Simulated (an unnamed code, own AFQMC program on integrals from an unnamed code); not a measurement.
# The iodine atom (doublet): AFQMC on the coupled-cluster ladder, def2-TZVPP

How near does AFQMC come to the top of the ladder for the iodine atom (doublet)?

Program: unnamed code, Gaussian basis, and an in-house AFQMC program on its integrals; all values are calculated. Level of theory: def2-TZVPP, frozen cores. These are calculated values, not measurements.

Plan: PBE (unrestricted); r2SCAN (unrestricted); PBE0 (unrestricted); B3LYP (unrestricted); CCSD(T) on UHF; wB97M-V (unrestricted); B2PLYP (unrestricted); CCSDT(Q) on UHF; Phaseless AFQMC, CISD trial on UHF; Free-projection AFQMC, CISD trial on UHF.

## (1) The atom

A free atom, in its lowest state of this spin that the program finds. No spin-orbit coupling is included. Elements past krypton take def2 core potentials.

1 atom, charge 0, spin multiplicity 2.

## (2) PBE (unrestricted)

Contents of in.yaml:

```yaml
crystal:
  periodic: [false, false, false]
  atoms:
    - {symbol: I, position_ang: [0.000000, 0.000000, 0.000000]}
basis:
  gaussian: {orbitals: def2-TZVPP}
magnetization: {spin_polarized: true, initial_magnetization: 1}
hamiltonian: {xc: {name: PBE}}
output: {orbitals: {seedname: orbitals}}
```

Command:

```bash
dft run in.yaml --threads 1 --pin off --events-out ev --progress --plain --max-ram 8192MiB --backend cpu
```

The program printed:

```text
Functional definition: PBE
  name "PBE"
  cite "Perdew, Burke & Ernzerhof, Phys. Rev. Lett. 77, 3865 (1996) doi:10.1103/PhysRevLett.77.3865"
  parent pbe
  parameter kappa = 0.804
  parameter beta = 0.06672455060314922
  exchange = pbe_x(kappa = kappa, mu = beta*pi^2/3)
  correlation = pbe_c(beta = beta)
339 factors; their error is unknown
mean field evaluation 1: about -8099.7903 eV, gradient 4.2e0 eV
mean field evaluation 2: about -8099.6181 eV, gradient 7.2e0 eV
mean field evaluation 4: about -8099.8798 eV, gradient 1.8e0 eV
mean field evaluation 8: about -8099.8902 eV, gradient 1.2e-1 eV
mean field evaluation 16: about -8099.8903 eV, gradient 8.6e-6 eV
mean field evaluation 32: about -8099.8903 eV, gradient 2.0e-3 eV
mean field -8099.89028031 eV, -297.6654774984 hartree, gradient 7.8e-7 eV, S^2 0.752285; 2 other end points of the search recorded, 0 dependent functions left out
reference -8099.89030136 eV, -297.6654782720 hartree; 13, 12 occupied and 37, 38 virtual orbitals, 339 factors
Total energy: -8099.89030136 eV, -297.6654782720 hartree
```

Run time: 1.1 s. Hardware: 1 thread of AMD EPYC 7R13 (Zen 3), shared host; peak memory 1.6 GiB.

From the report: ⟨S²⟩ of the determinant 0.752 (pure doublet: 0.75).

## (3) r2SCAN (unrestricted)

Changes to in.yaml since step 2:

```diff
@@ -7,3 +7,2 @@
 magnetization: {spin_polarized: true, initial_magnetization: 1}
-hamiltonian: {xc: {name: PBE}}
-output: {orbitals: {seedname: orbitals}}
+hamiltonian: {xc: {name: r2SCAN}}
```

Same command.

The program printed:

```text
Functional definition: r2SCAN
  name "r2SCAN"
  cite "Furness, Kaplan, Ning, Perdew & Sun, J. Phys. Chem. Lett. 11, 8208 (2020) doi:10.1021/acs.jpclett.0c02405"
  cite "Furness, Kaplan, Ning, Perdew & Sun, J. Phys. Chem. Lett. 11, 9248 (2020) doi:10.1021/acs.jpclett.0c03077"
  parent r2scan
  parameter k0 = 0.174
  parameter k1 = 0.065
  parameter a1 = 4.9479
  exchange = r2scan_x(k0 = k0, k1 = k1, a1 = a1)
  correlation = r2scan_c
339 factors; their error is unknown
mean field evaluation 1: about -8103.3092 eV, gradient 4.3e0 eV
mean field evaluation 2: about -8103.4137 eV, gradient 1.7e0 eV
mean field evaluation 4: about -8103.4252 eV, gradient 9.6e-2 eV
mean field evaluation 8: about -8103.4169 eV, gradient 2.2e-3 eV
mean field evaluation 16: about -8103.4168 eV, gradient 2.1e-1 eV
mean field -8103.41692441 eV, -297.7950792789 hartree, gradient 6.8e-5 eV, S^2 0.754483; 1 other end points of the search recorded, 0 dependent functions left out
reference -8103.41693282 eV, -297.7950795877 hartree; 13, 12 occupied and 37, 38 virtual orbitals, 339 factors
Total energy: -8103.41693282 eV, -297.7950795877 hartree
```

Wall time 1.9 s (1 thread of AMD EPYC 7R13 (Zen 3), shared host); peak memory 1.6 GiB.

From the report: ⟨S²⟩ of the determinant 0.754 (pure doublet: 0.75).

## (4) PBE0 (unrestricted)

Changes to in.yaml since step 3:

```diff
@@ -7,2 +7,3 @@
 magnetization: {spin_polarized: true, initial_magnetization: 1}
-hamiltonian: {xc: {name: r2SCAN}}
+hamiltonian: {xc: {name: PBE0}}
+output: {orbitals: {seedname: orbitals}}
```

Same command.

The program printed:

```text
Functional definition: PBE0
  name "PBE0"
  cite "Adamo & Barone, J. Chem. Phys. 110, 6158 (1999) doi:10.1063/1.478522"
  cite "Perdew, Burke & Ernzerhof, Phys. Rev. Lett. 77, 3865 (1996) doi:10.1103/PhysRevLett.77.3865"
  parent pbe
  parameter a = 0.25
  parameter kappa = 0.804
  parameter beta = 0.06672455060314922
  exchange = (1 - a)*pbe_x(kappa = kappa, mu = beta*pi^2/3) + a*exact_x
  correlation = pbe_c(beta = beta)
390 factors; their error is unknown
mean field evaluation 1: about -8100.2559 eV, gradient 3.9e0 eV
mean field evaluation 2: about -8100.3429 eV, gradient 9.7e-1 eV
mean field evaluation 4: about -8100.3475 eV, gradient 1.2e-1 eV
mean field evaluation 8: about -8100.6425 eV, gradient 2.3e-3 eV
mean field -8100.64251047 eV, -297.6931214469 hartree, gradient 1.4e-5 eV, S^2 0.753379; 0 other end points of the search recorded, 0 dependent functions left out
reference -8100.64252624 eV, -297.6931220267 hartree; 13, 12 occupied and 37, 38 virtual orbitals, 390 factors
Total energy: -8100.64252624 eV, -297.6931220267 hartree
```

Wall time 0.58 s (1 thread of AMD EPYC 7R13 (Zen 3), shared host); peak memory 1.6 GiB.

From the report: ⟨S²⟩ of the determinant 0.753 (pure doublet: 0.75).

## (5) B3LYP (unrestricted)

Changes to in.yaml since step 4:

```diff
@@ -7,3 +7,2 @@
 magnetization: {spin_polarized: true, initial_magnetization: 1}
-hamiltonian: {xc: {name: PBE0}}
-output: {orbitals: {seedname: orbitals}}
+hamiltonian: {xc: {name: B3LYP}}
```

Launched as before.

The program printed, cut to the lines that bear on the results:

```text
Functional definition: B3LYP
  name "B3LYP"
  cite "Stephens, Devlin, Chabalowski & Frisch, J. Phys. Chem. 98, 11623 (1994) doi:10.1021/j100096a001"
  cite "Becke, Phys. Rev. A 38, 3098 (1988) doi:10.1103/PhysRevA.38.3098"
  cite "Lee, Yang & Parr, Phys. Rev. B 37, 785 (1988) doi:10.1103/PhysRevB.37.785"
  cite "Vosko, Wilk & Nusair, Can. J. Phys. 58, 1200 (1980) doi:10.1139/p80-159"
[...]
383 factors; their error is unknown
[...]
mean field -8102.96234870 eV, -297.7783739294 hartree, gradient 5.6e-5 eV, S^2 0.752297; 1 other end points of the search recorded, 0 dependent functions left out
reference -8102.96249125 eV, -297.7783791682 hartree; 13, 12 occupied and 37, 38 virtual orbitals, 383 factors
Total energy: -8102.96249125 eV, -297.7783791682 hartree
```

Run time: 1.1 s. Hardware: 1 thread of AMD EPYC 7R13 (Zen 3), shared host; peak memory 1.6 GiB.

From the report: ⟨S²⟩ of the determinant 0.752 (pure doublet: 0.75).

## (6) CCSD(T) on UHF

Changes to in.yaml since step 5:

```diff
@@ -7,2 +7,2 @@
 magnetization: {spin_polarized: true, initial_magnetization: 1}
-hamiltonian: {xc: {name: B3LYP}}
+correlation: {method: ccsd_t, electrons: outside_noble_gas, hamiltonian_folder: ham}
```

Command:

```bash
dft run in.yaml --threads 1 --pin off --events-out ev --progress --plain --max-ram 24576MiB --backend cuda --devices 0, --max-vram 18GiB
```

The program printed, cut to the lines that bear on the results:

```text
Functional definition: HF
  name "HF"
  cite "Fock, Z. Phys. 61, 126 (1930) doi:10.1007/BF01340294"
  parent pbe
[...]
336 factors; integrals over basis functions are off by at most 1.8e-4 eV
[...]
mean field -8072.49085288 eV, -296.6585671125 hartree, gradient 5.2e-6 eV, S^2 0.759764; 4 other end points of the search recorded, 0 dependent functions left out
9 core orbitals not correlated: weight in the atoms' cores, before any rotation towards them, 1.000 or more for the frozen orbitals, at most 0.000 for the correlated occupied ones
reference -8072.49085288 eV, -296.6585671125 hartree; 4, 3 occupied and 37, 38 virtual orbitals, 336 factors
second order -3.08511876 eV of doubles, -0.00000000 eV of singles
cycle   1  -3.46835750 eV  change   -3.8e-1 eV  update   4.1e-2
[...]
cycle   7  -3.58466704 eV  change   -2.9e-6 eV  update   8.6e-6
perturbative correction -0.10890065 eV, -0.0040020252 hartree
Total energy: -8076.18442057 eV, -296.7943032216 hartree
```

Run time: 5 s. Hardware: 1 × NVIDIA H100 80GB HBM3 with 1 thread of AMD EPYC 7R13 (Zen 3), shared host; peak host memory 1.6 GiB.

From the report: ⟨S²⟩ of the determinant 0.760 (pure doublet: 0.75); correlation -3.6936 eV; T1 0.007; largest double amplitude 0.05.

This run also writes the integrals to the folder ham.

## (7) wB97M-V (unrestricted)

Contents of in.yaml:

```yaml
crystal:
  periodic: [false, false, false]
  atoms:
    - {symbol: I, position_ang: [0.000000, 0.000000, 0.000000]}
basis:
  gaussian: {orbitals: def2-TZVPP}
magnetization: {spin_polarized: true, initial_magnetization: 1}
hamiltonian: {xc: {name: wB97M-V}}
output: {orbitals: {seedname: orbitals}}
```

Command:

```bash
dft run in.yaml --threads 1 --pin off --events-out ev --progress --plain --max-ram 8192MiB --backend cpu
```

The program printed, cut to the lines that bear on the results:

```text
Functional definition: wB97M-V
  name "wB97M-V"
  cite "Mardirossian & Head-Gordon, J. Chem. Phys. 144, 214110 (2016) doi:10.1063/1.4952647"
  cite "Becke, J. Chem. Phys. 107, 8554 (1997) doi:10.1063/1.475007"
  cite "Vydrov & Van Voorhis, J. Chem. Phys. 133, 244103 (2010) doi:10.1063/1.3521275"
  # Of w^i u^j: cxij and so on, Table III.
[...]
  gx(w, u) = 1 - cx + cx01*u + cx10*w
  gss(w, u) = css00 + css04*u^4 + css10*w + css20*w^2 + css43*w^4*u^3
  gos(w, u) = cos00 + cos10*w + (cos20 + cos21*u)*w^2 + (cos60 + cos61*u)*w^6
[...]
      + integral(e_c_pw_mod_opposite_spin*gos(b97_w_opposite, b97_u_opposite)) + vv10(b, c)
346 factors; their error is unknown
63 factors; integrals over basis functions are off by at most 1.6e-4 eV
[...]
mean field -8099.87465592 eV, -297.6649033129 hartree, gradient 1.6e-5 eV, S^2 0.752594; 0 other end points of the search recorded, 0 dependent functions left out
reference -8099.87468074 eV, -297.6649042250 hartree; 13, 12 occupied and 37, 38 virtual orbitals, 346 factors
Total energy: -8099.87468074 eV, -297.6649042250 hartree
```

Wall time 2.1 s (1 thread of AMD EPYC 7R13 (Zen 3), shared host); peak memory 1.6 GiB.

From the report: ⟨S²⟩ of the determinant 0.753 (pure doublet: 0.75).

## (8) B2PLYP (unrestricted)

Changes to in.yaml since step 7:

```diff
@@ -7,3 +7,3 @@
 magnetization: {spin_polarized: true, initial_magnetization: 1}
-hamiltonian: {xc: {name: wB97M-V}}
-output: {orbitals: {seedname: orbitals}}
+hamiltonian: {xc: {name: B2PLYP}}
+correlation: {electrons: outside_noble_gas}
```

Same command.

The program printed, cut to the lines that bear on the results:

```text
Functional definition: B2PLYP
  name "B2PLYP"
  cite "Grimme, J. Chem. Phys. 124, 034108 (2006) doi:10.1063/1.2148954"
  cite "Becke, Phys. Rev. A 38, 3098 (1988) doi:10.1103/PhysRevA.38.3098"
  cite "Lee, Yang & Parr, Phys. Rev. B 37, 785 (1988) doi:10.1103/PhysRevB.37.785"
[...]
336 factors; integrals over basis functions are off by at most 1.8e-4 eV
[...]
mean field -8091.86017857 eV, -297.3703767025 hartree, gradient 1.9e-6 eV, S^2 0.754453; 0 other end points of the search recorded, 0 dependent functions left out
9 core orbitals not correlated: weight in the atoms' cores, before any rotation towards them, 1.000 or more for the frozen orbitals, at most 0.000 for the correlated occupied ones
reference -8091.86026868 eV, -297.3703800140 hartree; 4, 3 occupied and 37, 38 virtual orbitals, 336 factors
second order -3.77302411 eV of doubles, -0.00000000 eV of singles
Total energy: -8092.87898519 eV, -297.4078171552 hartree
```

It took 0.92 s on 1 thread of AMD EPYC 7R13 (Zen 3), shared host; peak memory 1.6 GiB.

From the report: ⟨S²⟩ of the determinant 0.754 (pure doublet: 0.75).

## (9) CCSDT(Q) on UHF

Changes to in.yaml since step 8:

```diff
@@ -7,3 +7,2 @@
 magnetization: {spin_polarized: true, initial_magnetization: 1}
-hamiltonian: {xc: {name: B2PLYP}}
-correlation: {electrons: outside_noble_gas}
+correlation: {method: ccsdt_q, electrons: outside_noble_gas}
```

Command:

```bash
dft run in.yaml --threads 1 --pin off --events-out ev --progress --plain --max-ram 24576MiB --backend cuda --devices 0, --max-vram 18GiB
```

The program printed, cut to the lines that bear on the results:

```text
Functional definition: HF
  name "HF"
  cite "Fock, Z. Phys. 61, 126 (1930) doi:10.1007/BF01340294"
  parent pbe
[...]
481 factors; integrals over basis functions are off by at most 2.5e-8 eV
[...]
mean field -8072.49085296 eV, -296.6585671153 hartree, gradient 5.2e-6 eV, S^2 0.759764; 4 other end points of the search recorded, 0 dependent functions left out
9 core orbitals not correlated: weight in the atoms' cores, before any rotation towards them, 1.000 or more for the frozen orbitals, at most 0.000 for the correlated occupied ones
reference -8072.49085296 eV, -296.6585671153 hartree; 4, 3 occupied and 37, 38 virtual orbitals, 481 factors
second order -3.08513406 eV of doubles, -0.00000000 eV of singles
cycle   1  -3.46836691 eV  change   -3.8e-1 eV  update   5.0e-2
[...]
cycle  11  -3.70860967 eV  change   -2.2e-7 eV  update   2.5e-7
perturbative correction -0.00268057 eV, -0.0000985090 hartree
Total energy: -8076.20214319 eV, -296.7949545158 hartree
```

Wall time 5.5 s (1 × NVIDIA H100 80GB HBM3 with 1 thread of AMD EPYC 7R13 (Zen 3), shared host); peak host memory 1.6 GiB.

From the report: ⟨S²⟩ of the determinant 0.760 (pure doublet: 0.75); correlation -3.7113 eV; T1 0.007; largest double amplitude 0.05.

## (10) Phaseless AFQMC, CISD trial on UHF

It reads the integrals that the CCSD(T) run on this determinant wrote.

Command:

```bash
afqmc ham --method phaseless --trial cisd --walkers 4000 --populations 20 --least-time 60 --time-step 0.005 --steps-per-block 50 --equilibration-blocks 28 --max-blocks 4000 --target-error 0.0001 --factor-cut 1e-05 --start spin_pure --seed 4183 --release-times 0.24,0.5,1,1.5 --release-step 0.02 --release-every 3 --taylor-order 6
```

The program printed:

```text
orbitals 41  electrons 4 3  factors 324 of 336
reference energy -296.65856711 Eh
CCSD correlation -0.13173400 Eh in 8 cycles, weight of the determinant in the CISD state 0.9307
energy of the start -296.790176 Eh
 block  time / (1/Eh)  mean weight  energy / Eh
     1     0.250  0.9999  -296.789718
     2     0.500  0.9999  -296.790684
     3     0.750  1.0000  -296.791704
     4     1.000  1.0000  -296.792565
     5     1.250  1.0001  -296.793346
     6     1.500  0.9999  -296.793588
     7     1.750  1.0000  -296.793958
     8     2.000  1.0000  -296.794325
     9     2.250  1.0001  -296.794335
    10     2.500  1.0000  -296.794459
    11     2.750  0.9998  -296.794518
    12     3.000  1.0001  -296.794825
    13     3.250  1.0000  -296.794825
    14     3.500  0.9999  -296.794824
    15     3.750  1.0001  -296.794730
    16     4.000  0.9999  -296.794763
    17     4.250  0.9998  -296.794766
    18     4.500  1.0001  -296.795105
    19     4.750  0.9999  -296.795039
    20     5.000  0.9998  -296.794707
    21     5.250  1.0003  -296.794825
    22     5.500  1.0001  -296.795065
    23     5.750  1.0000  -296.794970
    24     6.000  1.0000  -296.794721
    25     6.250  1.0000  -296.794744
    26     6.500  0.9999  -296.794877
    27     6.750  1.0001  -296.794762
    28     7.000  0.9999  -296.794815
    29     7.250  1.0001  -296.794708
    30     7.500  1.0000  -296.794750
    31     7.750  1.0001  -296.794977
    32     8.000  1.0001  -296.794886
    33     8.250  1.0000  -296.795164
    34     8.500  1.0002  -296.795050
    35     8.750  1.0002  -296.795265
    36     9.000  1.0001  -296.795182
    37     9.250  0.9999  -296.795063
    38     9.500  1.0001  -296.795102
    39     9.750  0.9998  -296.794883
    40    10.000  1.0000  -296.795346
    41    10.250  1.0001  -296.795180
    42    10.500  1.0001  -296.794961
    43    10.750  1.0000  -296.794751
    44    11.000  0.9998  -296.794647
    45    11.250  1.0000  -296.794499
    46    11.500  1.0003  -296.794635
    47    11.750  1.0001  -296.794831
    48    12.000  1.0001  -296.795080
    49    12.250  1.0002  -296.795192
    50    12.500  0.9999  -296.794911
    51    12.750  1.0001  -296.794786
    52    13.000  1.0002  -296.794824
    53    13.250  1.0001  -296.794655
    54    13.500  1.0000  -296.794846
    55    13.750  0.9997  -296.794995
    56    14.000  1.0003  -296.794907
    57    14.250  1.0000  -296.794653
    58    14.500  0.9999  -296.794864
    59    14.750  1.0000  -296.794644
    60    15.000  1.0001  -296.794702
    61    15.250  1.0002  -296.794617
    62    15.500  1.0001  -296.794600
    63    15.750  1.0000  -296.794412
    64    16.000  1.0002  -296.794699
    65    16.250  0.9999  -296.794969
    66    16.500  0.9999  -296.794859
    67    16.750  0.9997  -296.794887
    68    17.000  1.0000  -296.794941
    69    17.250  0.9999  -296.794463
    70    17.500  1.0002  -296.794643
    71    17.750  1.0002  -296.794914
    72    18.000  0.9999  -296.794938
    73    18.250  1.0000  -296.794866
    74    18.500  0.9998  -296.794823
    75    18.750  1.0002  -296.794643
    76    19.000  1.0001  -296.795161
    77    19.250  0.9999  -296.795211
    78    19.500  0.9999  -296.795130
error from the spread of 20 populations
released: time / (1/Eh)  energy / Eh  error  mean overlap
  0.24  -296.794895  0.000053  0.9997
  0.50  -296.794901  0.000045  1.0003
  1.00  -296.794894  0.000035  1.0027
  1.50  -296.794942  0.000033  1.0019
energy -296.794874 +/- 0.000071 Eh
```

Energy -8076.2000 ± 0.0019 eV. Caveats: constraint bias not in the error.

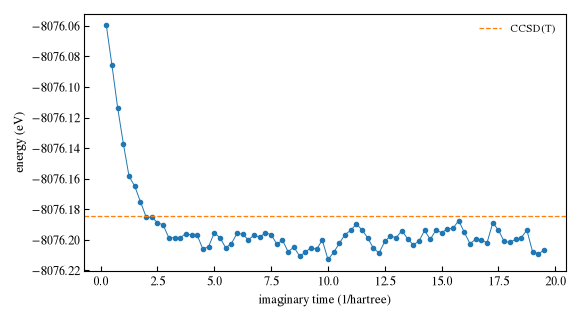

Block energies along the walk.

## (11) Free-projection AFQMC, CISD trial on UHF

It reads the integrals that the CCSD(T) run on this determinant wrote.

Command:

```bash
afqmc ham --method free --trial cisd --walkers 4000 --time-step 0.03 --max-blocks 4000 --target-error 0.00019 --factor-cut 1e-05 --seed 887 --times 0,0.3,0.6,1.2,1.8,2.4,3.6,4.8,6 --taylor-order 8
```

The program printed:

```text
orbitals 41  electrons 4 3  factors 324 of 336
reference energy -296.65856711 Eh
CCSD correlation -0.13173400 Eh in 8 cycles, weight of the determinant in the CISD state 0.9307
repeat  energy at the last time / Eh  error
    10  -296.795230  0.000074
    20  -296.795092  0.000056
    30  -296.795019  0.000050
time / (1/Eh)  energy / Eh  error  mean overlap
  0.00  -296.790292  0.000008  1.0744
  0.30  -296.792960  0.000014  1.0732
  0.60  -296.793985  0.000020  1.0729
  1.20  -296.794678  0.000021  1.0723
  1.80  -296.794852  0.000021  1.0746
  2.40  -296.794899  0.000024  1.0783
  3.60  -296.794909  0.000028  1.0845
  4.80  -296.794963  0.000048  1.0881
  6.00  -296.795028  0.000049  1.0873
energy -296.795028 +/- 0.000049 Eh
```

Energy -8076.2041 ± 0.0013 eV. Caveats: remainder of the start not in the error.

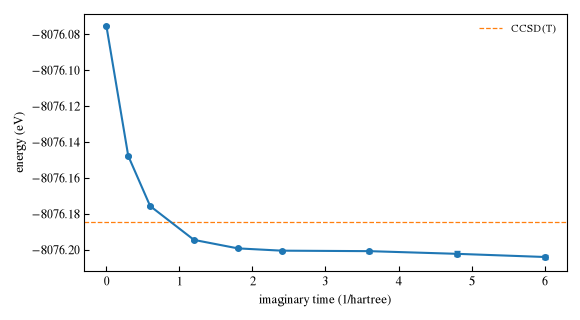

Energy against projection time, with error bars.

## (12) AFQMC on the ladder

On the UHF determinant, counted from CCSDT(Q) (a yardstick, not exact):

```csv
level,energy (eV),from CCSDT(Q) (kJ/mol),statistical error (kJ/mol)
HF,-8072.4909,+358.1,
MP2,-8075.5760,+60.4,
CCSD,-8076.0755,+12.2,
CCSD(T),-8076.1844,+1.7,
CCSDT,-8076.1995,+0.3,
CCSDT(Q),-8076.2021,0.0,
"Phaseless AFQMC, CISD trial, step 0.005, 4000 walkers",-8076.2000,+0.2,0.2
"Free-projection AFQMC, CISD trial, step 0.03, 4000 walkers",-8076.2041,-0.2,0.1
```

The functionals' totals stand on their own zeros and serve differences with other points: PBE -8099.890 eV; r2SCAN -8103.417 eV; PBE0 -8100.643 eV; B3LYP -8102.962 eV; wB97M-V -8099.875 eV; B2PLYP -8092.879 eV.

## (13) What came out

```
                                              quantity              value
                          CCSD(T) on UHF from CCSDT(Q)        +1.7 kJ/mol
      Phaseless AFQMC, CISD trial on UHF from CCSDT(Q)  +0.2 ± 0.2 kJ/mol
Free-projection AFQMC, CISD trial on UHF from CCSDT(Q)  -0.2 ± 0.1 kJ/mol
```

On UHF the phaseless walk with the CISD trial lies +0.2 kJ/mol from CCSDT(Q), within three error bars. Free projection has no constraint; it gives -0.2 ± 0.1 kJ/mol. Error bars are statistical and leave out the constraint, the time step and what remains of the start.
